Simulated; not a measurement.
## CH$_{4}$: single-point calculation

- system: CH$_{4}$
- method: RKS PBE0-D4/def2-TZVPPD

The input adds 3 ghost centres (basis functions without nuclei or electrons, not drawn) at the places of a partner molecule, so the energy is that in the basis of the pair. The geometry: rigid move from PBE0-D4/def2-TZVP.

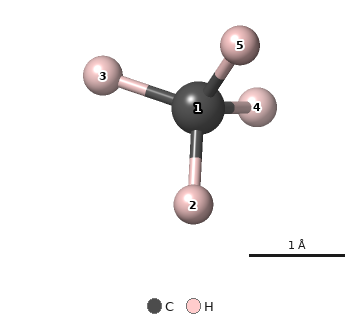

Fig. 1: The structure (ball-and-stick view, seen at a tilt; atoms are numbered from 1 in the order of the input). Bond lengths as drawn: C–H 1.09 Å.

Input file
```yaml
crystal:
  periodic: [false, false, false]
  atoms:
    - {symbol: C, position_ang: [-0.104467, 0.033032, -1.562969]}
    - {symbol: H, position_ang: [0.883922, -0.401914, -1.416857]}
    - {symbol: H, position_ang: [-0.856367, -0.608228, -1.102715]}
    - {symbol: H, position_ang: [-0.308606, 0.117517, -2.629794]}
    - {symbol: H, position_ang: [-0.136812, 1.024650, -1.111176]}
basis:
  gaussian:
    orbitals: "def2-TZVPPD.json"
    ghost_atoms:
      - {symbol: Te, position_ang: [-0.433497, 0.207515, 2.716044]}
      - {symbol: H, position_ang: [1.007656, -0.417342, 2.195021]}
      - {symbol: H, position_ang: [0.040255, 0.015673, 4.291683]}
hamiltonian: {xc: pbe0, dispersion: d4}
```

Run on 4 threads of Arm Neoverse V2, 23 GiB of memory available, shared host.

Command:
```bash
dft run in.yaml --threads 4 --pin off --events-out ev --progress --plain --max-ram 9574MiB
```

The program's output
```
Functional definition: PBE0
  name "PBE0"
  cite "Adamo & Barone, J. Chem. Phys. 110, 6158 (1999) doi:10.1063/1.478522"
  cite "Perdew, Burke & Ernzerhof, Phys. Rev. Lett. 77, 3865 (1996) doi:10.1103/PhysRevLett.77.3865"
  parent pbe
  parameter a = 0.25
  parameter kappa = 0.804
  parameter beta = 0.06672455060314922
  exchange = (1 - a)*pbe_x(kappa = kappa, mu = beta*pi^2/3) + a*exact_x
  correlation = pbe_c(beta = beta)
844 factors; their error is unknown
mean field evaluation 1: about -1096.8755 eV, gradient 4.5e1 eV
mean field evaluation 2: about -1096.1764 eV, gradient 4.5e1 eV
mean field evaluation 4: about -1101.4026 eV, gradient 4.6e-2 eV
mean field evaluation 8: about -1101.3928 eV, gradient 2.6e-3 eV
mean field -1101.39283976 eV, -40.4754403104 hartree, gradient 8.6e-5 eV, S^2 0.000000; 0 other end points of the search recorded, 0 dependent functions left out
reference -1101.39286308 eV, -40.4754411671 hartree; 5, 5 occupied and 193, 193 virtual orbitals, 844 factors
Total energy: -1101.41195376 eV, -40.4761427369 hartree
```

Summary

- outcome: converged
- total energy: −1101.4120 eV
- mean-field energy: −1101.3929 eV
- dispersion energy: −0.0191 eV
- SCF solution under orbital rotations: stable
- wall time: 0.75 s (CPU time 2.5 s)
- peak memory: 0.4 GiB
